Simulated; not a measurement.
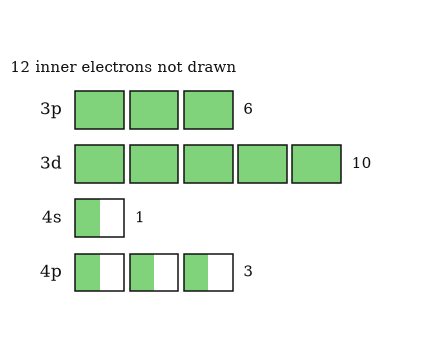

Figure 1. The outer shells as the input fills them: a box for each of the 2l + 1 orbitals, shaded by the share of the shell that is filled, with the electron count at the right.

**Atomic calculation for As⁺**

The arsenic ion As⁺ in the configuration [Ar] 3d10 4s1 4p3 (high spin). Computed at this level: scalar-relativistic Kohn-Sham, BLYP, spin-polarised, spherical densities, finite nucleus (the in-house radial solver).

### Input file
```
Z 33
configuration [Ar] 3d10 4s1 4p3
relativity scalar-relativistic
functional b88,lyp
spin polarised
nucleus finite rms 4.0968 fm
c 137.035999084
```

Energies in input and log are in hartree, lengths in bohr (the nuclear radius in fm).

### Log
```
1s      1   1.0000        -431.19239653
2s      1   1.0000         -55.04589179
2p      1   3.0000         -48.32825288
3s      1   1.0000          -7.38631478
3p      1   3.0000          -5.30966668
3d      1   5.0000          -1.89573681
4s      1   1.0000          -0.92495511
4p      1   3.0000          -0.54578095
1s      2   1.0000        -431.18366772
2s      2   1.0000         -55.04120279
2p      2   3.0000         -48.32110750
3s      2   1.0000          -7.37480171
3p      2   3.0000          -5.29673092
3d      2   5.0000          -1.87680711
4s      2   0.0000          -0.80709515
4p      2   0.0000          -0.43085643
Etot -2260.6130157563102
Ekin 2304.2620112264235
Encl -5436.129669751922
Eh 955.0959320804434
Exc -83.84128931125538
err 3.544175245517572e-09
it 20
```

### Orbitals

| orbital | occupation | energy (eV) | ⟨r⟩ (bohr) | outer maximum (bohr) |
| --- | --- | --- | --- | --- |
| 1s up | 1 | −11733.3 | 0.04550 | 0.0297 |
| 1s down | 1 | −11733.1 | 0.04550 | 0.0297 |
| 2s up | 1 | −1497.9 | 0.2028 | 0.170 |
| 2s down | 1 | −1497.7 | 0.2028 | 0.170 |
| 2p up | 3 | −1315.1 | 0.1772 | 0.136 |
| 2p down | 3 | −1314.9 | 0.1772 | 0.136 |
| 3s up | 1 | −200.992 | 0.5985 | 0.521 |
| 3s down | 1 | −200.679 | 0.5982 | 0.522 |
| 3p up | 3 | −144.483 | 0.6175 | 0.521 |
| 3p down | 3 | −144.131 | 0.6166 | 0.521 |
| 3d up | 5 | −51.586 | 0.6797 | 0.476 |
| 3d down | 5 | −51.071 | 0.6728 | 0.476 |
| 4s up | 1 | −25.169 | 1.848 | 1.59 |
| 4s down | 0 | −21.962 | 1.850 | 1.56 |
| 4p up | 3 | −14.851 | 2.234 | 1.86 |

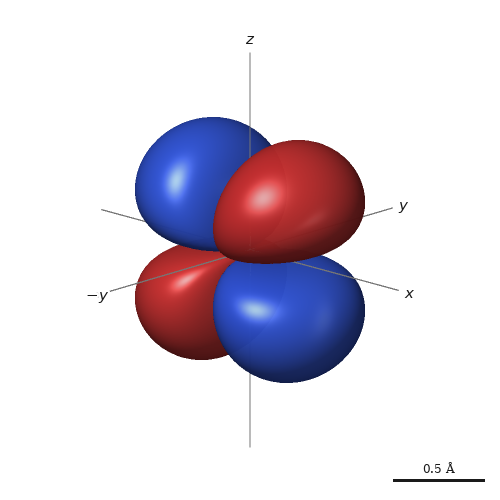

Figure 2. The 3d(xz) orbital of down spin. The radial function comes from the spherical calculation and is multiplied by a real spherical harmonic; the overall sign is chosen so that the largest lobe of P(r) is positive; at the scalar-relativistic level it is the large component. The surface of constant |ψ| that holds about 95 % of the electron is drawn, red where ψ is positive and blue where it is negative. It has the nodal planes xy and yz and no radial node. The maximum of P² lies at 0.476 bohr, ⟨r⟩ = 0.673 bohr, 90 % of the charge lies within 1.13 bohr, and the eigenvalue is −51.1 eV, with 5 electrons in the shell for this spin.

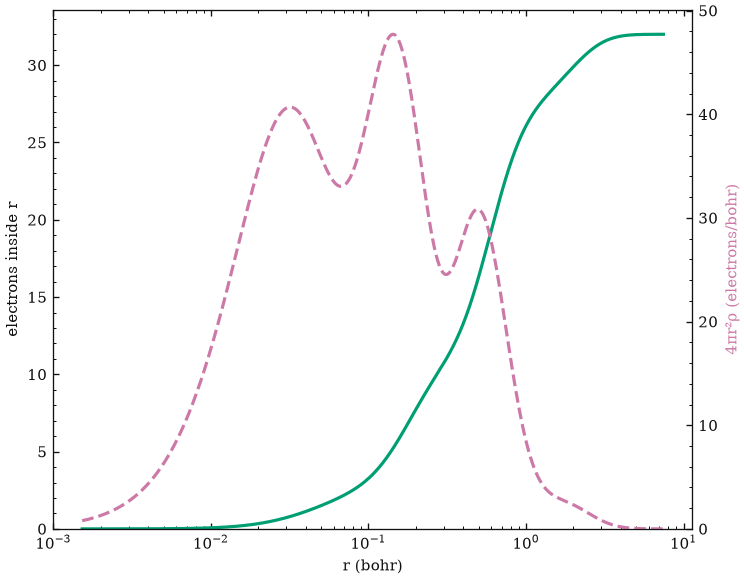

Figure 3. The number of electrons inside radius r (solid) and the radial density 4πr²ρ (dashed). The count levels off at 32 electrons. Half of them lie within 0.491 bohr, 90 % within 1.59 bohr and 99 % within 3.38 bohr. The radial density has minima at 0.0670 and 0.311 bohr, where the count stands at 2.1 and 11.0; these part the shells that the density resolves.

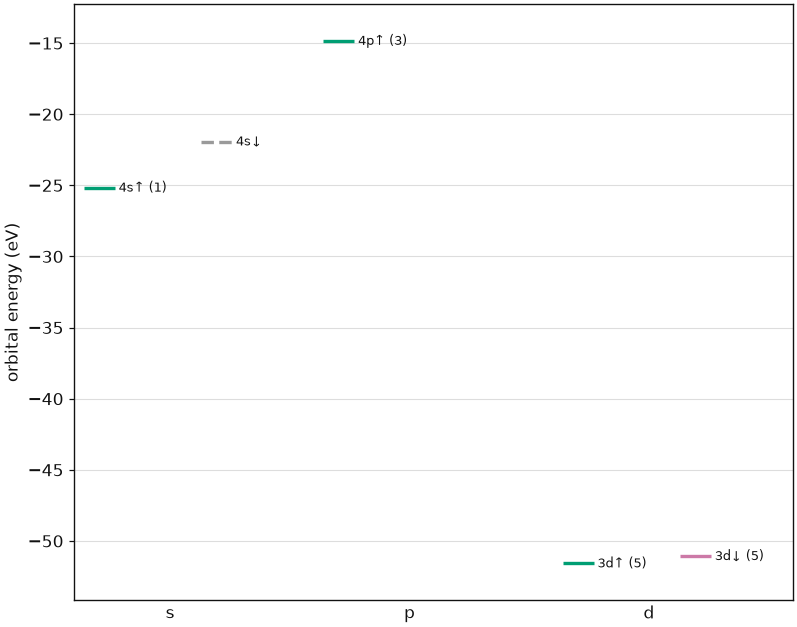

Figure 4. The outer levels are drawn (occupations in brackets, up spins at the left of each column and down spins at the right, empty levels dashed). The highest occupied level is 4p up at −14.9 eV. From the top down the occupied levels run 4p up (−14.9 eV), 4s up (−25.2 eV), 3d down (−51.1 eV), 3d up (−51.6 eV). The lowest empty level drawn is 4s down at −22.0 eV. The largest exchange splitting (down less up) among the shells drawn in both spins is that of 4s, 3.21 eV. The order isn't aufbau: the empty 4s down level lies under the highest occupied one.

### Summary

```
                       quantity                      value
                        outcome                  converged
                   total energy         −2260.6130 hartree
                 kinetic energy          2304.2620 hartree
        electron–nucleus energy         −5436.1297 hartree
                 Hartree energy         955.095932 hartree
    exchange–correlation energy         −83.841289 hartree
radius at density 0.001 e/bohr³                  3.99 bohr
                 SCF iterations                         20
                       hardware  1 CPU thread, shared host
```

Cost: the run behind this took 0.18 s (wall time) on one thread (processor not recorded).
